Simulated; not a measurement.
# Vibrational spectrum of crystalline GaP

GaP in the cubic space group F4̄3m, a = 5.452 Å. Frequencies computed with r²SCAN by density-functional perturbation theory on 4 × 4 × 4 wavevectors (a plane-wave cutoff of 500 eV and 8 × 8 × 8 k-points), at the computed lattice constants. Acoustic and optical branches have colours of their own. The density of states beside it is slightly smoothed.

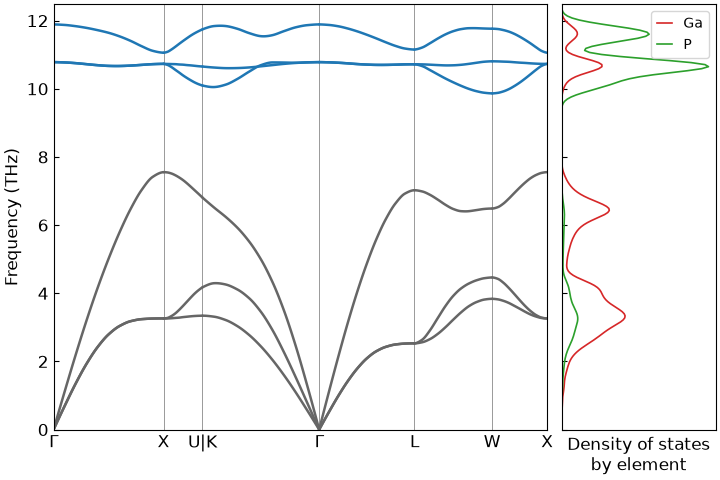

The primitive cell holds two atoms, which makes six branches: three acoustic ones and three optical ones. The top of the dispersion is 11.89 THz, reached at Γ. Between 7.55 and 9.87 THz there are no modes; this gap parts the acoustic from the optical branches. Under the gap Ga carries about 85 % of the kinetic energy, over it P carries about 85 %. Half of the modes lie below 7.55 THz, and the density of states is highest near 10.64 THz. The zero-point energy comes to 46.7 meV per atom. The LO–TO splitting is included. It puts the highest mode at Γ, approached from X, at 11.89 THz; without it all modes there would lie at 10.78 THz or below.

Run time: 8.7 min on 4 threads of AMD EPYC 7R43 (Zen 3), shared host (DFPT phonons, r2SCAN, GaP, 2 atoms, k-mesh 8×8×8, cutoff 500 eV, q-mesh 4×4×4).
